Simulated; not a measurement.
**AlBH2 (singlet): the correlation ladder at scale of all distances = 2.447, cc-pVDZ**

How much of the correlation energy of AlBH2 (singlet) does each wave-function method recover here?

Computed with an electronic-structure code, Gaussian basis. Level: cc-pVDZ, core rule «outside noble gas», up to 6 orbitals frozen.

Plan: UHF; CCSD(T) on RHF; CCSD(T) on UHF; BCCD(T) on RHF; CISD; CCSDT(Q) on RHF; CCSDT(Q) on UHF; CASSCF and MRCISD+Q, 2 electrons in 2 orbitals; CASSCF and NEVPT2, 2 electrons in 2 orbitals; CASSCF and MRCISD+Q, 8 electrons in 10 orbitals; CASSCF and MRCISD+Q(relaxed), 8 electrons in 10 orbitals; CASSCF and NEVPT2, 8 electrons in 10 orbitals.

13 further runs of the same task are left out: 1 for a mislabelled method, 10 that didn't finish, 2 set aside as unsound or not needed.

## 1. What is computed

The geometry derives from a PBE0/def2-TZVP stationary point (not a proven minimum). All distances are scaled together.

4 atoms, charge 0, spin multiplicity 1.

Atoms are counted from 1 here; the program's logs count them from 0.

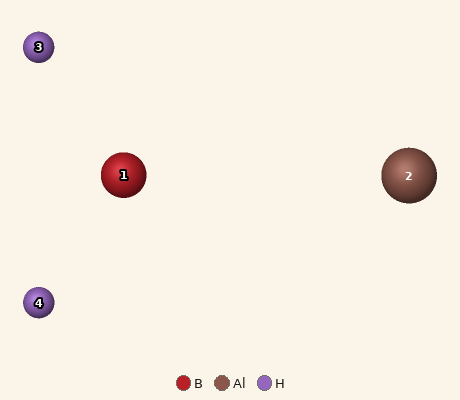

The structure; boron red, aluminium brown, hydrogen purple; atoms are numbered from 1 in the order of the file.

In the tables R marks a restricted determinant and U an unrestricted one; 'valence' is the active space of 8 electrons in 10 orbitals; 'pair' is the active space of 2 electrons in 2 orbitals; energies count from the table's Hartree-Fock row.

## 2. UHF

in.yaml

```yaml
crystal:
  periodic: [false, false, false]
  atoms:
    - {symbol: B, position_ang: [0.000000, 0.000000, 3.633270]}
    - {symbol: Al, position_ang: [0.000000, 0.000000, -1.849114]}
    - {symbol: H, position_ang: [0.000000, 2.459186, 5.264528]}
    - {symbol: H, position_ang: [0.000000, -2.459186, 5.264528]}
basis:
  gaussian: {orbitals: cc-pVDZ}
magnetization: {spin_polarized: true, initial_magnetization: 0}
hamiltonian: {xc: hf}
output: {orbitals: {seedname: orbitals}}
```

Launch:

```bash
> dft run in.yaml --threads 1 --pin off --events-out ev --progress --plain --max-ram 2393MiB
```

What it wrote, shortened:

```text
Functional definition: HF
  name "HF"
  cite "Fock, Z. Phys. 61, 126 (1930) doi:10.1007/BF01340294"
  parent pbe
[...]
401 factors; integrals over basis functions are off by at most 4.7e-4 eV
[...]
mean field -7276.43216342 eV, -267.4039498628 hartree, gradient 1.5e-6 eV, S^2 1.956634; 9 other end points of the search recorded, 0 dependent functions left out
reference -7276.43216342 eV, -267.4039498628 hartree; 10, 10 occupied and 32, 32 virtual orbitals, 401 factors
Total energy: -7276.43216342 eV, -267.4039498628 hartree
```

Wall time 1.9 s (1 thread of Arm Neoverse V2, shared host).

From the report: ⟨S²⟩ of the determinant 1.957 (pure singlet: 0.00). The determinant is far from a pure spin state, so its energy mixes those of several spin states (harmless only where they are near-degenerate, as at dissociation).

The unrestricted solution breaks the spin symmetry, so the restricted determinant is unstable here.

## 3. CCSD(T) on RHF

in.yaml: that of step 2 with these lines changed.

```diff
@@ -9,4 +9,3 @@
   gaussian: {orbitals: cc-pVDZ}
-magnetization: {spin_polarized: true, initial_magnetization: 0}
-hamiltonian: {xc: hf}
-output: {orbitals: {seedname: orbitals}}
+magnetization: {spin_polarized: false}
+correlation: {method: ccsd_t, electrons: outside_noble_gas}
```

The command is unchanged.

What it wrote, shortened:

```text
Functional definition: HF
  name "HF"
  cite "Fock, Z. Phys. 61, 126 (1930) doi:10.1007/BF01340294"
  parent pbe
[...]
401 factors; integrals over basis functions are off by at most 4.7e-4 eV
[...]
mean field -7271.37781938 eV, -267.2182061452 hartree, gradient 3.6e-6 eV, S^2 0.000000; 2 other end points of the search recorded, 0 dependent functions left out; unrestricted orbitals would lower it
[...]
unrestricted determinant -7276.43216338 eV, -267.4039498612 hartree, S^2 1.9566
6 core orbitals not correlated: weight in the atoms' cores, before any rotation towards them, 1.000 or more for the frozen orbitals, at most 0.000 for the correlated occupied ones
reference -7271.37781938 eV, -267.2182061452 hartree; 4, 4 occupied and 32, 32 virtual orbitals, 401 factors
second order -4.16362576 eV of doubles, -0.00000000 eV of singles
cycle   1  -4.58787677 eV  change   -9.3e-1 eV  update   3.1e-1
[...]
cycle  76  -7.83299448 eV  change   -2.2e-6 eV  update   1.2e-6
perturbative correction -5.90779743 eV, -0.2171075509 hartree
WARN: the results are in doubt because among natural orbitals full CI differs from the method by +2.765 eV
Total energy: -7285.11861128 eV, -267.7231709338 hartree
In doubt: among natural orbitals full CI differs from the method by +2.765 eV
```

Run time: 3.6 s. Hardware: 1 thread of Arm Neoverse V2, shared host.

From the report: correlation -13.7408 eV; T1 0.332; largest double amplitude 1.54. The program marks this result as in doubt; its last lines say why.

## 4. CCSD(T) on UHF

in.yaml: that of step 3 with these lines changed.

```diff
@@ -9,3 +9,3 @@
   gaussian: {orbitals: cc-pVDZ}
-magnetization: {spin_polarized: false}
+magnetization: {spin_polarized: true, initial_magnetization: 0}
 correlation: {method: ccsd_t, electrons: outside_noble_gas}
```

Same command.

What it wrote, shortened:

```text
Functional definition: HF
  name "HF"
  cite "Fock, Z. Phys. 61, 126 (1930) doi:10.1007/BF01340294"
  parent pbe
[...]
401 factors; integrals over basis functions are off by at most 4.7e-4 eV
[...]
mean field -7276.43216342 eV, -267.4039498628 hartree, gradient 1.0e-8 eV, S^2 1.956634; 49 other end points of the search recorded, 0 dependent functions left out
determinant -7276.43216342 eV, -267.4039498628 hartree, with singles and doubles -7279.39415381 eV, -267.5128010021 hartree
determinant -7276.41721440 eV, -267.4034004966 hartree, with singles and doubles -7279.37392879 eV, -267.5120577461 hartree
determinant -7276.41627027 eV, -267.4033658002 hartree, with singles and doubles -7279.35113211 eV, -267.5112199837 hartree
determinant -7276.41251776 eV, -267.4032278983 hartree, with singles and doubles -7279.34612148 eV, -267.5110358462 hartree
[...]
determinant -7276.32975480 eV, -267.4001864156 hartree, with singles and doubles -7279.23060020 eV, -267.5067905177 hartree
determinant -7276.32481156 eV, -267.4000047546 hartree, with singles and doubles -7279.22616167 eV, -267.5066274048 hartree
determinant -7271.37781938 eV, -267.2182061452 hartree, with singles and doubles -7277.14768217 eV, -267.4302446919 hartree
6 core orbitals not correlated: weight in the atoms' cores, before any rotation towards them, 1.000 or more for the frozen orbitals, at most 0.000 for the correlated occupied ones
reference -7276.43216342 eV, -267.4039498628 hartree; 4, 4 occupied and 32, 32 virtual orbitals, 401 factors
second order -1.86942034 eV of doubles, -0.00000000 eV of singles
cycle   1  -3.00545022 eV  change   -9.1e-7 eV  update   6.3e-6
[...]
cycle   7  -3.00543036 eV  change    3.0e-6 eV  update   1.8e-6
perturbative correction -0.07102821 eV, -0.0026102387 hartree
Total energy: -7279.50862199 eV, -267.5170076299 hartree
```

It took 25 s on 1 thread of Arm Neoverse V2, shared host.

From the report: ⟨S²⟩ of the determinant 1.957 (pure singlet: 0.00); correlation -3.0765 eV; T1 0.033; largest double amplitude 0.14. The determinant is far from a pure spin state, so its energy mixes those of several spin states (harmless only where they are near-degenerate, as at dissociation).

## 5. BCCD(T) on RHF

in.yaml: that of step 4 with these lines changed.

```diff
@@ -9,3 +9,3 @@
   gaussian: {orbitals: cc-pVDZ}
-magnetization: {spin_polarized: true, initial_magnetization: 0}
-correlation: {method: ccsd_t, electrons: outside_noble_gas}
+magnetization: {spin_polarized: false}
+correlation: {method: bccd_t, electrons: outside_noble_gas}
```

The command is unchanged.

What it wrote, shortened:

```text
Functional definition: HF
  name "HF"
  cite "Fock, Z. Phys. 61, 126 (1930) doi:10.1007/BF01340294"
  parent pbe
[...]
401 factors; integrals over basis functions are off by at most 4.7e-4 eV
[...]
mean field -7271.37781938 eV, -267.2182061452 hartree, gradient 3.6e-6 eV, S^2 0.000000; 2 other end points of the search recorded, 0 dependent functions left out; unrestricted orbitals would lower it
[...]
unrestricted determinant -7276.43216338 eV, -267.4039498612 hartree, S^2 1.9566
6 core orbitals not correlated: weight in the atoms' cores, before any rotation towards them, 1.000 or more for the frozen orbitals, at most 0.000 for the correlated occupied ones
reference -7271.37781938 eV, -267.2182061452 hartree; 4, 4 occupied and 32, 32 virtual orbitals, 401 factors
second order -4.16362576 eV of doubles, -0.00000000 eV of singles
cycle   1  -4.68100377 eV  change    -1.0e0 eV  update   3.1e-1
[...]
cycle  58  -8.81869065 eV  change   -4.1e-6 eV  update   1.1e-6
perturbative correction -1.32671593 eV, -0.0487559113 hartree
WARN: the results are in doubt because among natural orbitals full CI differs from the method by +1.038 eV
Total energy: -7281.52322596 eV, -267.5910429603 hartree
In doubt: among natural orbitals full CI differs from the method by +1.038 eV
```

Run time: 4.1 s. Hardware: 1 thread of Arm Neoverse V2, shared host.

From the report: correlation -10.1454 eV; largest double amplitude 1.06. Mind the lines of doubt at the end of the log.

## 6. CISD

in.yaml: that of step 5 with these lines changed.

```diff
@@ -9,3 +9,2 @@
   gaussian: {orbitals: cc-pVDZ}
-magnetization: {spin_polarized: false}
-correlation: {method: bccd_t, electrons: outside_noble_gas}
+correlation: {active_space: {ras: {orbitals: [4, 0, 32], electrons: 8, max_holes: 2, max_particles: 2}, fixed_orbitals: true}}
```

Same command.

What it wrote:

```text
Functional definition: HF
  name "HF"
  cite "Fock, Z. Phys. 61, 126 (1930) doi:10.1007/BF01340294"
  parent pbe
  exchange = exact_x
  correlation = 0
401 factors; integrals over basis functions are off by at most 4.7e-4 eV
mean field evaluation 1: about -7268.2549 eV, gradient 1.6e1 eV
mean field evaluation 2: about -7268.2554 eV, gradient 1.6e1 eV
mean field evaluation 4: about -7270.7157 eV, gradient 7.3e0 eV
mean field evaluation 8: about -7271.3778 eV, gradient 3.2e-1 eV
mean field evaluation 16: about -7271.1794 eV, gradient 2.7e0 eV
mean field -7271.37781938 eV, -267.2182061452 hartree, gradient 3.6e-6 eV, S^2 0.000000; 2 other end points of the search recorded, 0 dependent functions left out
reference -7271.37781938 eV, -267.2182061452 hartree; 10, 10 occupied and 32, 32 virtual orbitals, 401 factors
state -7276.48836589 eV, -267.4060152656 hartree
Total energy: -7276.48836589 eV, -267.4060152656 hartree
```

Wall time 0.84 s (1 thread of Arm Neoverse V2, shared host).

From the report: 6,489 determinants.

## 7. CCSDT(Q) on RHF

in.yaml: that of step 6 with these lines changed.

```diff
@@ -9,2 +9,3 @@
   gaussian: {orbitals: cc-pVDZ}
-correlation: {active_space: {ras: {orbitals: [4, 0, 32], electrons: 8, max_holes: 2, max_particles: 2}, fixed_orbitals: true}}
+magnetization: {spin_polarized: false}
+correlation: {method: ccsdt_q, electrons: outside_noble_gas}
```

The command is unchanged.

What it wrote, shortened:

```text
Functional definition: HF
  name "HF"
  cite "Fock, Z. Phys. 61, 126 (1930) doi:10.1007/BF01340294"
  parent pbe
[...]
708 factors; integrals over basis functions are off by at most 1.5e-7 eV
[...]
mean field -7271.37784468 eV, -267.2182070751 hartree, gradient 3.7e-6 eV, S^2 0.000000; 2 other end points of the search recorded, 0 dependent functions left out; unrestricted orbitals would lower it
[...]
unrestricted determinant -7276.43220186 eV, -267.4039512754 hartree, S^2 1.9566
6 core orbitals not correlated: weight in the atoms' cores, before any rotation towards them, 1.000 or more for the frozen orbitals, at most 0.000 for the correlated occupied ones
reference -7271.37784468 eV, -267.2182070751 hartree; 4, 4 occupied and 32, 32 virtual orbitals, 708 factors
second order -4.16375137 eV of doubles, -0.00000000 eV of singles
cycle   1  -4.58794785 eV  change   -9.3e-1 eV  update   3.2e-1
[...]
cycle  81  -8.96057093 eV  change   -7.1e-8 eV  update   5.1e-8
perturbative correction 4.08781077 eV, 0.1502242748 hartree
WARN: the results are in doubt because among natural orbitals full CI differs from the method by -2.463 eV
WARN: the method's energy lies above the unrestricted determinant's, so it is not that of the lowest state
Total energy: -7276.25060484 eV, -267.3972777082 hartree
In doubt: among natural orbitals full CI differs from the method by -2.463 eV
```

Wall time 13 s (1 thread of Arm Neoverse V2, shared host).

From the report: correlation -4.8728 eV; T1 0.374; largest double amplitude 1.97. The program marks this result as in doubt; its last lines say why.

## 8. CCSDT(Q) on UHF

in.yaml: that of step 7 with these lines changed.

```diff
@@ -9,3 +9,3 @@
   gaussian: {orbitals: cc-pVDZ}
-magnetization: {spin_polarized: false}
+magnetization: {spin_polarized: true, initial_magnetization: 0}
 correlation: {method: ccsdt_q, electrons: outside_noble_gas}
```

Same command.

What it wrote, shortened:

```text
Functional definition: HF
  name "HF"
  cite "Fock, Z. Phys. 61, 126 (1930) doi:10.1007/BF01340294"
  parent pbe
[...]
708 factors; integrals over basis functions are off by at most 1.5e-7 eV
[...]
mean field -7276.43220188 eV, -267.4039512760 hartree, gradient 9.4e-9 eV, S^2 1.956631; 49 other end points of the search recorded, 0 dependent functions left out
determinant -7276.43220188 eV, -267.4039512760 hartree, with singles and doubles -7279.39419890 eV, -267.5128026590 hartree
determinant -7276.41723676 eV, -267.4034013181 hartree, with singles and doubles -7279.37395841 eV, -267.5120588346 hartree
determinant -7276.41634237 eV, -267.4033684501 hartree, with singles and doubles -7279.35121399 eV, -267.5112229927 hartree
determinant -7276.41258986 eV, -267.4032305478 hartree, with singles and doubles -7279.34620265 eV, -267.5110388294 hartree
[...]
determinant -7276.32977957 eV, -267.4001873256 hartree, with singles and doubles -7279.23063647 eV, -267.5067918504 hartree
determinant -7276.32483928 eV, -267.4000057734 hartree, with singles and doubles -7279.22620051 eV, -267.5066288320 hartree
determinant -7271.37784468 eV, -267.2182070751 hartree, with singles and doubles -7277.14776703 eV, -267.4302478105 hartree
6 core orbitals not correlated: weight in the atoms' cores, before any rotation towards them, 1.000 or more for the frozen orbitals, at most 0.000 for the correlated occupied ones
reference -7276.43220188 eV, -267.4039512760 hartree; 4, 4 occupied and 32, 32 virtual orbitals, 708 factors
second order -1.86943961 eV of doubles, -0.00000000 eV of singles
cycle   1  -2.50278105 eV  change   -6.3e-1 eV  update   9.1e-2
[...]
cycle   6  -3.20495608 eV  change    1.3e-7 eV  update   8.7e-7
perturbative correction -0.01179107 eV, -0.0004333140 hartree
Total energy: -7279.64894903 eV, -267.5221645534 hartree
```

Run time: 53 s. Hardware: 1 thread of Arm Neoverse V2, shared host.

From the report: ⟨S²⟩ of the determinant 1.957 (pure singlet: 0.00); correlation -3.2167 eV; T1 0.073; largest double amplitude 0.36. The determinant is far from a pure spin state, so its energy mixes those of several spin states (harmless only where they are near-degenerate, as at dissociation).

[end of part 1 of 2]
